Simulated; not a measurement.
C₁₀H₄Cl₃F₁₇Si: single-point calculation

- system: C₁₀H₄Cl₃F₁₇Si, multiplicity 3, SMILES FC(F)(F)C(F)(F)C(F)(F)C(F)(F)C(F)(F)C(F)(F)C(F)(F)C(F)(F)CC[Si](Cl)(Cl)Cl
- method: UKS PBE0-D4/def2-TZVP

The geometry comes from this level: PBE-D4/def2-SVP.

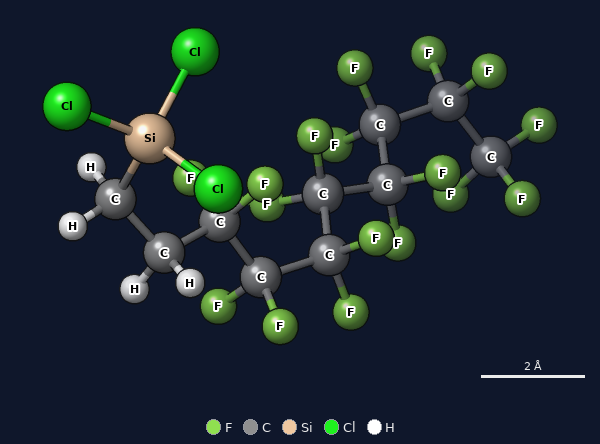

The input geometry (ball-and-stick view, seen at a tilt). Bond lengths as drawn: Cl–Si 2.06 to 2.07 Å, C–C 1.52 to 1.57 Å, C–F 1.34 to 1.37 Å, C–H 1.11 Å and C–Si 1.88 Å.

**Summary**

- outcome: converged
- total energy: −102020.0514 eV
- mean-field energy: −102018.8169 eV
- dispersion energy: −1.2345 eV
- ⟨S²⟩: 2.008
- SCF solution under orbital rotations: stable
- HOMO (either spin): −2.20 eV
- LUMO (either spin): −7.60 eV
- hardware: 2 CPU threads and a GPU, shared host
- wall time: 22 s (CPU time 26 s)
- peak memory: 1.8 GiB

**The input**
```yaml
crystal:
  periodic: [false, false, false]
  atoms:
    - {symbol: F, position_ang: [6.551696, 2.315476, -0.275918]}
    - {symbol: C, position_ang: [5.503276, 1.484629, -0.173311]}
    - {symbol: F, position_ang: [5.814840, 0.318076, -0.759200]}
    - {symbol: F, position_ang: [5.248799, 1.272577, 1.128006]}
    - {symbol: C, position_ang: [4.272945, 2.141946, -0.870874]}
    - {symbol: F, position_ang: [3.901896, 3.218879, -0.142511]}
    - {symbol: F, position_ang: [4.679942, 2.557136, -2.095979]}
    - {symbol: C, position_ang: [3.008247, 1.242793, -1.126036]}
    - {symbol: F, position_ang: [2.084771, 2.065091, -1.679861]}
    - {symbol: F, position_ang: [3.340802, 0.288428, -2.023854]}
    - {symbol: C, position_ang: [2.404133, 0.541660, 0.140030]}
    - {symbol: F, position_ang: [2.341683, 1.428168, 1.161686]}
    - {symbol: F, position_ang: [3.248959, -0.466260, 0.469732]}
    - {symbol: C, position_ang: [0.966879, -0.041958, -0.091737]}
    - {symbol: F, position_ang: [1.024161, -0.898709, -1.140246]}
    - {symbol: F, position_ang: [0.132606, 0.983055, -0.383115]}
    - {symbol: C, position_ang: [0.374648, -0.784746, 1.155063]}
    - {symbol: F, position_ang: [1.297965, -1.649225, 1.647175]}
    - {symbol: F, position_ang: [0.090520, 0.133983, 2.103522]}
    - {symbol: C, position_ang: [-0.912767, -1.653481, 0.894811]}
    - {symbol: F, position_ang: [-0.561444, -2.726497, 0.142548]}
    - {symbol: F, position_ang: [-1.292738, -2.100059, 2.125416]}
    - {symbol: C, position_ang: [-2.147357, -0.975032, 0.232885]}
    - {symbol: F, position_ang: [-2.354024, 0.228445, 0.852928]}
    - {symbol: F, position_ang: [-1.832103, -0.721329, -1.074686]}
    - {symbol: C, position_ang: [-3.397257, -1.836869, 0.315670]}
    - {symbol: C, position_ang: [-4.569260, -1.298329, -0.513580]}
    - {symbol: Si, position_ang: [-5.412317, 0.294272, 0.033826]}
    - {symbol: Cl, position_ang: [-7.338778, 0.261869, -0.726586]}
    - {symbol: Cl, position_ang: [-5.526203, 0.372315, 2.097919]}
    - {symbol: Cl, position_ang: [-4.497976, 1.997897, -0.682832]}
    - {symbol: H, position_ang: [-3.119823, -2.849631, -0.040522]}
    - {symbol: H, position_ang: [-3.668509, -1.927481, 1.385492]}
    - {symbol: H, position_ang: [-5.384218, -2.052100, -0.510419]}
    - {symbol: H, position_ang: [-4.273985, -1.164989, -1.575474]}
basis:
  gaussian: {orbitals: def2-TZVP, fitting: {mean_field: def2-universal-jkfit}}
magnetization: {spin_polarized: true, initial_magnetization: 2}
hamiltonian: {xc: pbe0, dispersion: d4}
scf: {omitted_lower_state_checks: [starts]}
output: {orbitals: {seedname: orbitals}}
```

Launched with:
```bash
dft run in.yaml --threads 2 --pin off --events-out ev --progress --plain --max-ram 22528MiB --backend cuda --devices 0, --max-vram 18GiB
```

**Log**
```
Functional definition: PBE0
  name "PBE0"
  cite "Adamo & Barone, J. Chem. Phys. 110, 6158 (1999) doi:10.1063/1.478522"
  cite "Perdew, Burke & Ernzerhof, Phys. Rev. Lett. 77, 3865 (1996) doi:10.1103/PhysRevLett.77.3865"
  parent pbe
  parameter a = 0.25
  parameter kappa = 0.804
  parameter beta = 0.06672455060314922
  exchange = (1 - a)*pbe_x(kappa = kappa, mu = beta*pi^2/3) + a*exact_x
  correlation = pbe_c(beta = beta)
these checks for a lower state are left out or cut short: starts
2643 factors; integrals over basis functions are off by at most 1.6e0 eV
mean field evaluation 1: about -102001.7561 eV, gradient 6.8e1 eV
mean field evaluation 2: about -101971.9139 eV, gradient 1.0e2 eV
mean field evaluation 4: about -102018.6050 eV, gradient 6.7e0 eV
mean field evaluation 8: about -102018.8221 eV, gradient 4.7e-1 eV
mean field evaluation 16: about -102018.8161 eV, gradient 5.9e-2 eV
mean field evaluation 32: about -102018.8169 eV, gradient 2.4e-5 eV
mean field -102018.81687211 eV, -3749.1223692122 hartree, gradient 7.4e-6 eV, S^2 2.007586; 0 other end points of the search recorded, 0 dependent functions left out
reference -102018.81692052 eV, -3749.1223709915 hartree; 142, 140 occupied and 867, 869 virtual orbitals, 2643 factors
Total energy: -102020.05142544 eV, -3749.1677382102 hartree
Checks for a lower state left out: starts
```

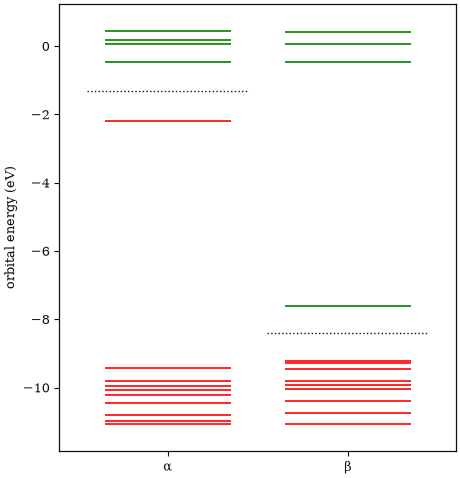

Orbital energies near the frontier for α and β spins; the dotted line parts filled from empty levels, and levels within 0.02 eV of each other stand side by side. α: highest filled −2.20 eV, lowest empty −0.45 eV, 1.75 eV apart; β: highest filled −9.21 eV, lowest empty −7.60 eV, 1.61 eV apart.

Hardware used: one NVIDIA H100 GPU, with 2 threads of AMD EPYC 7R13. The machine and GPU were shared with other jobs. The program was a development build.
